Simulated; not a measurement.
# Bands by layer and vacuum level of monolayer InSe

How far below the vacuum do the levels of monolayer InSe lie, and where along the normal do they sit?

From the literature, measured:
- Spin–orbit splitting, v1 (±3/2) to v1 (±1/2) splitting at Gamma: 400 meV (micro-ARPES; exfoliated monolayer under graphene; 100 K; Graphene-covered monolayer; splitting between valence subbands, may include more than pure spin-orbit coupling; large uncertainty). “Indirect to direct gap crossover in two-dimensional InSe revealed by ARPES”, 2019, arxiv:1901.06943.

Calculated with an electronic-structure code; DFT, PBEsol, plane-wave PAW, default files, scalar-relativistic, in the first sound run; inputs show where later runs differ.

**1. The structure**

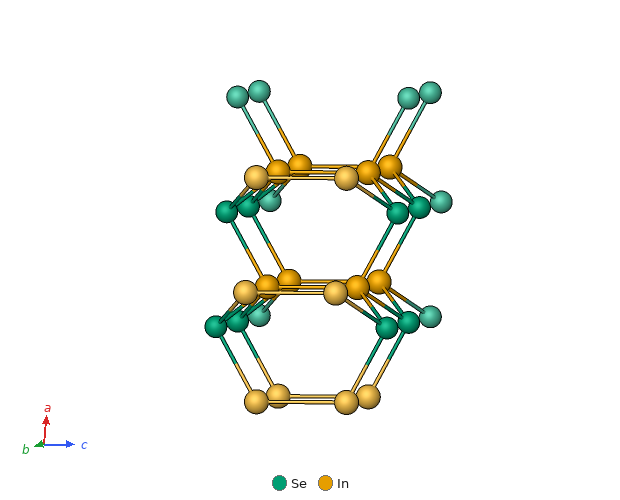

Start, viewed from the side, with the c axis across the page; selenium teal, indium orange. 2×2×1 cells are drawn. Some periodic images of atoms are drawn too.

The cell holds 4 atoms: 2 Se and 2 In. Cell: a = 4.000 Å, b = 4.000 Å, c = 20.358 Å, α = 90.0°, β = 90.0°, γ = 120.0°. It derives from InSe. How the cell was made: sheets cut from a layered crystal; 1 sheet. Regions: L1, 1 atom (1 Se); L2, 1 atom (1 In); L3, 1 atom (1 In); rest, 1 atom (1 Se). Vacuum lies along c.

**2. Relaxation**

The cut or typed positions aren't at rest, and spectra shift with geometry, so the relaxation comes first. A dispersion term is on.

The input, input.yaml:

```yaml
crystal:
  lattice:
    - [4.0, 0.0, 0.0]
    - [-2.0, 3.464101615, 0.0]
    - [0.0, 0.0, 20.357712]
  atoms:
    - { symbol: Se, position: [0.333333333, 0.666666667, 0.631589247] }
    - { symbol: In, position: [0.666666667, 0.333333333, 0.569360054] }
    - { symbol: In, position: [0.666666667, 0.333333333, 0.43080578] }
    - { symbol: Se, position: [0.333333333, 0.666666667, 0.368410753] }
kpoints:
  mp_grid: { grid: [6, 6, 1] }
scf:
  occupations: { method: fermi_dirac, width: 0.02 }
  n_extra_bands: 8
hamiltonian:
  xc: pbesol
  pseudopotentials: { kind: paw }
  dispersion: d3bj
output:
  forces: true
  write_potential: true
  volumetric_format: []
relax:
  f_tol: 0.03
  max_steps: 45
```

Command:

```bash
dft run input.yaml --threads 4 --pin off --max-ram 10240MiB --backend cpu --events-out ev --progress --plain --runs-dir out
```

Numbers of over 12 decimals in the logs are rounded to 6 here.

Output:

```text
scf.n_extra_bands = 8 over 29 filled bands (N_el = 58.0): the run solves 37 bands
Engine: dft, aarch64-unknown-linux-gnu
Pseudopotentials: kind: paw
Pseudopotential: Se, paw, valence charge 16, recommended cutoff 420 eV (normal), Se.paw
Pseudopotential: In, paw, valence charge 13, recommended cutoff 420 eV (normal), In.paw
Functional definition: PBEsol
  exchange = pbesol_x
  correlation = pbesol_c
Crystal: 4 atoms, lattice volume = 282.085 Å³
Basis set: ecut = 420 eV, 5553 PW (Γ), exchange–correlation on 54×54×288 points (8 copies of the dense FFT grid, shifted against one another)
Bands: 37, of which v1, the nominal top of the filled ones, is band 29 counted from 1 (28 counted from 0)
Symmetry: 6 space group operations
Space group: P3m1 (ITA 156), of the structure as read, at distance tolerance 6.6e-5 Å
k-points: 7 of 36 (time reversal used)
Non-local potential: Se, projectors of the file, l = 0: 2, l = 1: 2, l = 2: 3, l = 3: 1
Non-local potential: In, projectors of the file, l = 0: 2, l = 1: 2, l = 2: 2, l = 3: 2
PAW form: soft (Blöchl's): semilocal exchange-correlation on the pseudo side does not see the compensation charge
PAW frozen core: Se, regenerated for the run's functional, and the local potential with it (the file was generated under x = pbe(κ = 0.804, μ = 0.219515), c = pbe(β = 0.066725))
PAW frozen core: In, regenerated for the run's functional, and the local potential with it (the file was generated under x = pbe(κ = 0.804, μ = 0.219515), c = pbe(β = 0.066725))
PAW one-centre angular grid: Se, 590 points (default); XC on 64 Gauss nodes
PAW one-centre angular grid: In, 590 points (default); XC on 64 Gauss nodes
Initial density: superposition of atomic densities (neutral atoms: chi_scale 0, normalization atom), corrected by the library's trained network
Initial wavefunctions: pseudopotential atomic-orbital guess
Functional: x = pbesol(κ = 0.804, μ = 0.123457), c = pbesol(β = 0.046)
SCF iter   1: F=—  HF=-21901.928231 eV  |F-HF|=—  |Δ(HF+E_count)|=         —  Δρ=3.04e-3  dr2=6.51e-2  ethr=1.77e-3  ⟨swp⟩=8.0  Hψ=1243  notcnv=0
preconditioner: auto → Resta (q_TF=auto, 2.096 Å⁻¹)  ε∞=1.9  [insulator: Δε(μ)=1.574 eV  Ē_g=14.481 eV  σ=0.020 eV  W_gap=1.00  n_scr=54 (ndim 8)  ℏωp=13.6 eV  f_vac=0.584  D(μ)=0.00/eV (n_scr^D=0)  ε∞_Penn≈1.9  vacuum switching on, ρ_ref=1.5e-2 e/Å³]
SCF iter   2: F=—  HF=-21901.917529 eV  |F-HF|=—  |Δ(HF+E_count)|=   1.07e-2  Δρ=1.22e-3  dr2=1.65e-2  ethr=1.12e-4  ⟨swp⟩=3.0  Hψ=415  notcnv=0  defer=18
SCF iter   3: F=—  HF=-21901.914896 eV  |F-HF|=—  |Δ(HF+E_count)|=   2.63e-3  Δρ=5.47e-4  dr2=1.05e-3  ethr=2.84e-5  ⟨swp⟩=3.0  Hψ=335  notcnv=0  defer=18
SCF iter   4: F=—  HF=-21901.915010 eV  |F-HF|=—  |Δ(HF+E_count)|=   1.14e-4  Δρ=1.92e-4  dr2=1.03e-4  ethr=1.81e-6  ⟨swp⟩=2.3  Hψ=384  notcnv=0  defer=18
SCF iter   5: F=—  HF=-21901.915069 eV  |F-HF|=—  |Δ(HF+E_count)|=   5.90e-5  Δρ=7.37e-5  dr2=1.00e-4  ethr=1.78e-7  ⟨swp⟩=2.0  Hψ=380  notcnv=0  defer=18
SCF iter   6: F=-21901.915043 eV  HF=-21901.915060 eV  |F-HF|=1.70e-5  |Δ(HF+E_count)|=   8.95e-6  Δρ=3.29e-5  dr2=1.98e-5  ethr=3.88e-8  ⟨swp⟩=10.1  Hψ=2088  notcnv=0
SCF 1 converged in 6 iterations: F = -21901.915043 eV  dr2 = 1.98e-5
  greatest PAW one-centre occupation: 1.000 electrons in one spin orbital (limit 2), on the Se atom at site 0 (counted from 0), in its partial waves of l = 2
relax step   1: F+E_penalty+E_count = -21901.91504272 eV  Δ(F+E_penalty+E_count) = +0.000e0 eV  max|allowed force component| = 3.433e-1 eV/Å  Δτ_max = 0.0000 Å  (6 SCF iters, dr2 threshold 2.25e-5 eV, accepted)
Initial density: handed on by an earlier stage of this run
Initial wavefunctions: those handed on with the density
iter 1 solved again at ethr=6.33e-5 eV; its pass at ethr=3.10e-3 eV (dr2=3.67e-2 eV) is discarded
SCF iter   1: F=—  HF=-21901.800907 eV  |F-HF|=—  |Δ(HF+E_count)|=         —  Δρ=4.88e-3  dr2=3.69e-2  ethr=6.33e-5  ⟨swp⟩=2.0  Hψ=1196  notcnv=0  defer=21
preconditioner: auto → Resta (q_TF=auto, 2.096 Å⁻¹)  ε∞=1.9  [insulator: Δε(μ)=1.726 eV  Ē_g=14.643 eV  σ=0.020 eV  W_gap=1.00  n_scr=54 (ndim 8)  ℏωp=13.6 eV  f_vac=0.596  D(μ)=0.00/eV (n_scr^D=0)  ε∞_Penn≈1.9  vacuum switching on, ρ_ref=1.6e-2 e/Å³]
SCF iter   2: F=—  HF=-21901.794929 eV  |F-HF|=—  |Δ(HF+E_count)|=   5.98e-3  Δρ=2.19e-3  dr2=8.99e-3  ethr=6.33e-5  ⟨swp⟩=3.0  Hψ=422  notcnv=0  defer=21
SCF iter   3: F=—  HF=-21901.794317 eV  |F-HF|=—  |Δ(HF+E_count)|=   6.12e-4  Δρ=1.10e-3  dr2=3.43e-3  ethr=1.55e-5  ⟨swp⟩=2.7  Hψ=312  notcnv=0  defer=21
SCF iter   4: F=—  HF=-21901.794135 eV  |F-HF|=—  |Δ(HF+E_count)|=   1.82e-4  Δρ=1.64e-4  dr2=1.32e-4  ethr=5.91e-6  ⟨swp⟩=2.0  Hψ=318  notcnv=0  defer=21
SCF iter   5: F=—  HF=-21901.794137 eV  |F-HF|=—  |Δ(HF+E_count)|=   1.53e-6  Δρ=7.14e-5  dr2=6.59e-5  ethr=2.27e-7  ⟨swp⟩=2.0  Hψ=427  notcnv=0  defer=21
SCF iter   6: F=—  HF=-21901.794131 eV  |F-HF|=—  |Δ(HF+E_count)|=   6.02e-6  Δρ=4.00e-5  dr2=1.21e-5  ethr=1.14e-7  ⟨swp⟩=2.0  Hψ=264  notcnv=0  defer=21
SCF iter   7: F=-21901.794131 eV  HF=-21901.794131 eV  |F-HF|=3.53e-7  |Δ(HF+E_count)|=   7.26e-8  Δρ=1.56e-5  dr2=1.09e-6  ethr=1.27e-8  ⟨swp⟩=10.7  Hψ=2240  notcnv=0
SCF 2 converged in 7 iterations: F = -21901.794131 eV  dr2 = 1.09e-6
  greatest PAW one-centre occupation: 1.000 electrons in one spin orbital (limit 2), on the Se atom at site 3 (counted from 0), in its partial waves of l = 2
relax step   2: F+E_penalty+E_count = -21901.79413052 eV  Δ(F+E_penalty+E_count) = +1.209e-1 eV  max|allowed force component| = 1.517e0 eV/Å  Δτ_max = 0.1312 Å  (7 SCF iters, dr2 threshold 7.37e-6 eV, rejected (line search))
SCF iter   1: F=—  HF=-21901.923670 eV  |F-HF|=—  |Δ(HF+E_count)|=         —  Δρ=3.09e-3  dr2=1.60e-2  ethr=2.34e-4  ⟨swp⟩=5.4  Hψ=800  notcnv=0  defer=18
preconditioner: auto → Resta (q_TF=auto, 2.096 Å⁻¹)  ε∞=1.9  [insulator: Δε(μ)=1.648 eV  Ē_g=14.564 eV  σ=0.020 eV  W_gap=1.00  n_scr=54 (ndim 8)  ℏωp=13.6 eV  f_vac=0.587  D(μ)=0.00/eV (n_scr^D=0)  ε∞_Penn≈1.9  vacuum switching on, ρ_ref=1.5e-2 e/Å³]
SCF iter   2: F=—  HF=-21901.920810 eV  |F-HF|=—  |Δ(HF+E_count)|=   2.86e-3  Δρ=1.31e-3  dr2=3.68e-3  ethr=2.75e-5  ⟨swp⟩=3.0  Hψ=504  notcnv=0  defer=20
SCF iter   3: F=—  HF=-21901.920543 eV  |F-HF|=—  |Δ(HF+E_count)|=   2.68e-4  Δρ=6.98e-4  dr2=1.43e-3  ethr=6.35e-6  ⟨swp⟩=2.1  Hψ=325  notcnv=0  defer=20
SCF iter   4: F=—  HF=-21901.920434 eV  |F-HF|=—  |Δ(HF+E_count)|=   1.09e-4  Δρ=1.31e-4  dr2=1.02e-4  ethr=2.47e-6  ⟨swp⟩=2.0  Hψ=282  notcnv=0  defer=20
SCF iter   5: F=—  HF=-21901.920445 eV  |F-HF|=—  |Δ(HF+E_count)|=   1.12e-5  Δρ=7.14e-5  dr2=1.03e-4  ethr=1.75e-7  ⟨swp⟩=2.9  Hψ=441  notcnv=0  defer=20
SCF iter   6: F=—  HF=-21901.920430 eV  |F-HF|=—  |Δ(HF+E_count)|=   1.45e-5  Δρ=3.17e-5  dr2=2.63e-6  ethr=1.75e-7  ⟨swp⟩=1.4  Hψ=242  notcnv=0  defer=20
SCF iter   7: F=—  HF=-21901.920497 eV  |F-HF|=—  |Δ(HF+E_count)|=   6.68e-5  Δρ=6.95e-6  dr2=1.60e-7  ethr=4.53e-9  ⟨swp⟩=3.0  Hψ=436  notcnv=0  defer=20
SCF iter   8: F=-21901.920497 eV  HF=-21901.920497 eV  |F-HF|=8.72e-9  |Δ(HF+E_count)|=   3.76e-8  Δρ=2.19e-6  dr2=1.35e-8  ethr=1.72e-10  ⟨swp⟩=9.6  Hψ=1862  notcnv=0
SCF 3 converged in 8 iterations: F = -21901.920497 eV  dr2 = 1.35e-8
relax step   3: F+E_penalty+E_count = -21901.92049718 eV  Δ(F+E_penalty+E_count) = -5.454e-3 eV  max|allowed force component| = 2.706e-1 eV/Å  Δτ_max = 0.0540 Å  (8 SCF iters, accepted)
[...]
relax step   4: F+E_penalty+E_count = -21901.92567923 eV  Δ(F+E_penalty+E_count) = -5.182e-3 eV  max|allowed force component| = 1.282e-2 eV/Å  Δτ_max = 0.0199 Å  (6 SCF iters, dr2 threshold 4.57e-6 eV, accepted)
iter 1 solved again at ethr=4.65e-10 eV; its pass at ethr=3.10e-3 eV (dr2=2.70e-7 eV) is discarded
SCF iter   1: F=—  HF=-21901.925674 eV  |F-HF|=—  |Δ(HF+E_count)|=         —  Δρ=7.05e-6  dr2=2.70e-7  ethr=4.65e-10  ⟨swp⟩=1.0  Hψ=686  notcnv=0  defer=18
preconditioner: auto → Resta (q_TF=auto, 2.096 Å⁻¹)  ε∞=1.9  [insulator: Δε(μ)=1.618 eV  Ē_g=14.535 eV  σ=0.020 eV  W_gap=1.00  n_scr=54 (ndim 8)  ℏωp=13.6 eV  f_vac=0.586  D(μ)=0.00/eV (n_scr^D=0)  ε∞_Penn≈1.9  vacuum switching on, ρ_ref=1.5e-2 e/Å³]
SCF iter   2: F=—  HF=-21901.925679 eV  |F-HF|=—  |Δ(HF+E_count)|=   5.06e-6  Δρ=4.46e-6  dr2=1.92e-7  ethr=4.65e-10  ⟨swp⟩=2.0  Hψ=272  notcnv=0  defer=18
SCF iter   3: F=-21901.925679 eV  HF=-21901.925679 eV  |F-HF|=8.55e-9  |Δ(HF+E_count)|=   8.43e-9  Δρ=2.91e-6  dr2=4.75e-8  ethr=1.72e-10  ⟨swp⟩=7.9  Hψ=1613  notcnv=0
SCF 5 converged in 3 iterations: F = -21901.925679 eV  dr2 = 4.75e-8
relax step   5: F+E_penalty+E_count = -21901.92567936 eV  Δ(F+E_penalty+E_count) = -1.214e-7 eV  max|allowed force component| = 1.297e-2 eV/Å  Δτ_max = 0.0000 Å  (3 SCF iters, accepted)
NSCF: frozen V_eff on 7 k-points
the band table was solved once a step of the walk had ended and its energy, with any forces and stress, was formed, with the checks that follow a solve (1405 applications of the Hamiltonian). They found nothing against the state; the energy, forces and stress were not computed again (output.eigenvalues in the input reference)
WARN: The output density's exchange-correlation potential varies sharply where the density is thin. Do not read a vacuum level from v_tot or v_xc, or from such a field of the output density. On a cell that repeats whose density bears no net charge and no dipole along the vacuum's axis use v_es (v_loc + v_h of the components); under efield.dipole_correction with no amplitude use v_es + v_field, which holds any externa [...]
SCF converged after 3 iterations
Free energy (F): -21901.925679 eV
Harris-Foulkes:  -21901.925679 eV  (|F-HF|=8.55e-9)
Internal energy: -21901.925679 eV  (E = F + TS)
E sigma→0 (E₀):  -21901.925679 eV
Fermi energy:    -0.025232 eV
--- Per-component energies (eV) ---
  E_band       = -1339.853726
  E_kinetic    = 723.546011
  E_local      = -36775.602882  (includes V_loc(G=0)·N_el)
  E_nonlocal   = -448.542004
  E_hartree    = 17863.080712
  E_xc         = -632.879036
  E_vxc        = -394.925516  (∫ρ·V_xc dr)
  E_paw        = -11904.107785  (= ΣΔE_a)
  E_vpaw       = -170.486598  (= ΣTr[D̂ρ^β])
  E_aug_tail   = -0.001153  (compensation charges beyond the density's cutoff)
  E_ewald      = 9270.910749
  E_disp       = -0.818996  (pairwise vdW)
  E_core_change = 2.488706  (= ΣΔE_core)
  E_smearing   = -0.000000  (= −TS)
  E_closure    = 0.000000  (closes the sum)
  Σ components = -21901.925679   (vs F -21901.925679, Δ=0.00e0)
--- Forces (eV/Å), atoms counted from 1 ---
  atom   1  Se     0.00000000    -0.00000000     0.00183292
  atom   2  In     0.00000000     0.00000000     0.01297730
  atom   3  In    -0.00000000     0.00000000    -0.00865806
  atom   4  Se     0.00000000    -0.00000000    -0.00612431
  max |Σ_I F_I| component: 2.78e-5 eV/Å
--- Band table (eV; the first three rows and the last of 7) ---
  k-point 0: bands = [... 25 lower, -1.3517, -1.2693, -1.2693, -0.9269, 0.7660, 1.9175, 4.1836, 4.1836, ... 4 higher]
  k-point 1: bands = [... 25 lower, -2.3353, -1.6751, -1.5547, -0.8524, 1.7453, 2.5851, 3.5458, 4.4151, ... 4 higher]
  k-point 2: bands = [... 25 lower, -2.6110, -2.2133, -2.0378, -1.2155, 1.5829, 1.8391, 3.6717, 3.9469, ... 4 higher]
  k-point 6: bands = [... 25 lower, -3.7354, -2.6614, -2.1626, -1.9846, 1.6545, 2.3935, 3.1999, 4.2072, ... 4 higher]
--- Relaxed structure (5 steps of the walk, 4 accepted, 0 SCFs on fresh bases) ---
  F+E_penalty+E_count = -21901.92567936 eV   max|allowed force component| = 1.297e-2 eV/Å
  atoms:
    - { symbol: Se, position: [0.333333, 0.666667, 0.630163] }
    - { symbol: In, position: [0.666667, 0.333333, 0.567668] }
    - { symbol: In, position: [0.666667, 0.333333, 0.432399] }
    - { symbol: Se, position: [0.333333, 0.666667, 0.369936] }
```

Run time: 7.5 s. Hardware: 4 threads of Arm Neoverse V1, shared host; peak memory 0.58 GiB; 28 s of CPU time.

Step by step:

| step | energy less that of the first step (eV) | largest force component (eV/Å) |
| --- | --- | --- |
| 1 | 0.0000 | 0.3433 |
| 2 | 0.1209 | 1.5167 |
| 3 | -0.0055 | 0.2706 |
| 4 | -0.0106 | 0.0128 |
| 5 | -0.0106 | 0.0130 |

Relaxation step 2 was tried and not accepted.

Forces are held to the 6 operations that the run works with; a distortion that breaks them can't arise in this run.

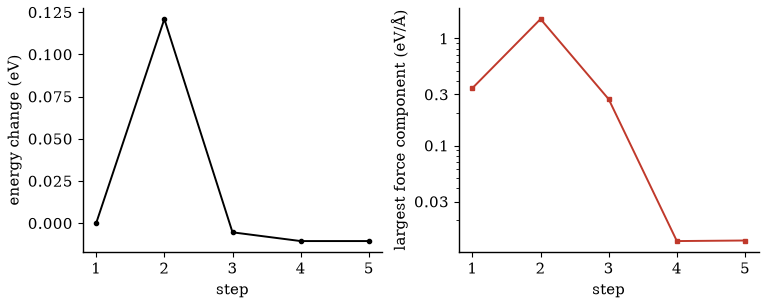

Energy and largest force along the relaxation.

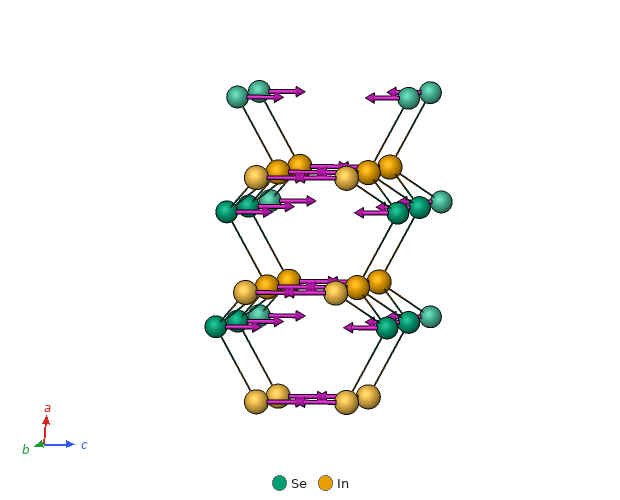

Displacements in the relaxation, exaggerated; the longest in the cell stands for 0.03 Å. 2×2×1 cells are drawn. Some periodic images of atoms are drawn too.

The atoms that moved most (Å):

| atom | dx | dy | dz | length |
| --- | --- | --- | --- | --- |
| In2 | 0.000 | 0.000 | -0.034 | 0.034 |
| In3 | 0.000 | 0.000 | 0.032 | 0.032 |
| Se4 | 0.000 | 0.000 | 0.031 | 0.031 |
| Se1 | 0.000 | 0.000 | -0.029 | 0.029 |

The relaxed structure:

```cif
data_structure
_symmetry_space_group_name_H-M 'P 1'
_symmetry_Int_Tables_number 1
_cell_length_a 4.0000
_cell_length_b 4.0000
_cell_length_c 20.3577
_cell_angle_alpha 90.000
_cell_angle_beta 90.000
_cell_angle_gamma 120.000
_cell_volume 282.08
loop_
_atom_site_label
_atom_site_type_symbol
_atom_site_fract_x
_atom_site_fract_y
_atom_site_fract_z
_atom_site_occupancy
Se1 Se 0.33333 0.66667 0.63016 1
In2 In 0.66667 0.33333 0.56767 1
In3 In 0.66667 0.33333 0.43240 1
Se4 Se 0.33333 0.66667 0.36994 1
```

This step gave:

```
free energy                                                         : -21901.9257 eV
Fermi energy                                                        : -0.02523 eV
symmetry operations                                                 : 6
gap on the k-mesh                                                   : 1.618 eV
ionisation potential, upper face                                    : 5.981 eV
upper vacuum level less the lowest empty level (Kohn–Sham affinity) : 4.362 eV
ionisation potential, lower face                                    : 5.981 eV
```

The relaxation ends 2.7 meV an atom lower, with a largest force component of 0.013 eV/Å.

(Part 1 of 3 ends here.)

[Logs are printed without paths, hosts, clocks, repeated set-up lines and the standing remarks that a program may print on its own settings, such as how far it seeks lower states.]

[Hosts, paths, dates, database ids (printed as entryN), source tags and the programs' standing remarks are cut or masked in the printed files.]

[Maps of the electrostatic potential energy from the program leave out the sawtooth potential of an applied field or a dipole correction, so their vacuum need not be flat; work functions include it.]
